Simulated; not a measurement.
System: Zn₃N (slab).

```yaml
crystal:
  lattice:
    - [2.71418, 0.00000, 0.00000]
    - [0.00000, 2.71418, 0.00000]
    - [0.00000, 0.00000, 19.33844]
  atoms:
    - { symbol: Zn, position: [0.50000, 0.50000, 0.20684] }
    - { symbol: Zn, position: [0.00000, 0.00000, 0.30609] }
    - { symbol: Zn, position: [0.50000, 0.50000, 0.40533] }
    - { symbol: N, position: [0.50000, 0.00000, 0.47357] }
```

Computed without spin polarisation.

These are results of an electronic-structure code, DFT PBEsol, scalar-relativistic, plane waves, PAW, not measurements.

Predict the valence pseudo-density and electron localisation function between the atoms.

Answer. Zn–N (1.89 Å): ρ is about 0.79 e/Å³ halfway; the ELF peaks at about 0.80 in the valence shell of N, 0.6 Å from its nucleus, and is about 0.40 at the midpoint.

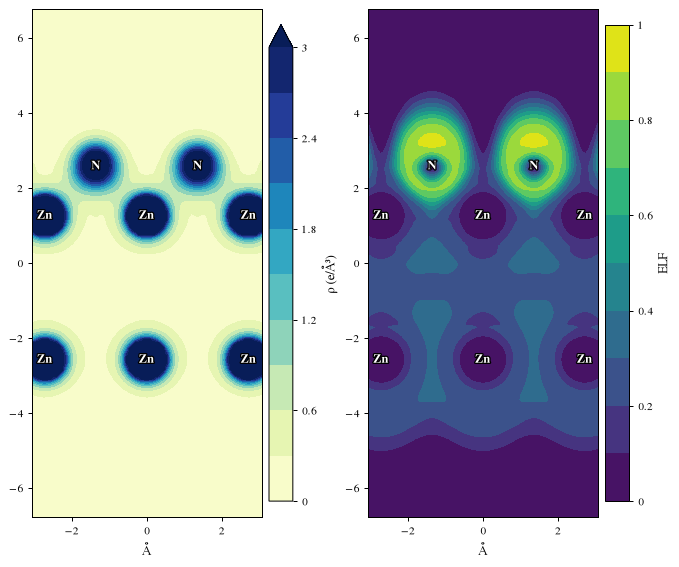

Computed valence pseudo-density and electron localisation function on the (100) plane of the calculation cell, a cut from vacuum to vacuum, in this order. 

The density is the valence pseudo-density of a PAW calculation; it isn't the true density close to the nuclei.

Cost: the PBEsol relaxation behind this (4 atoms in its input) took 67 s (wall time) on one thread of Arm Neoverse V2, with a peak memory of 0.4 GiB. The command was `dft run input.yaml --threads 1 --pin off --max-ram 3072MiB --backend cpu --events-out ev --progress --plain --runs-dir out`. The host was shared, so the time is rough. The program was a development build.
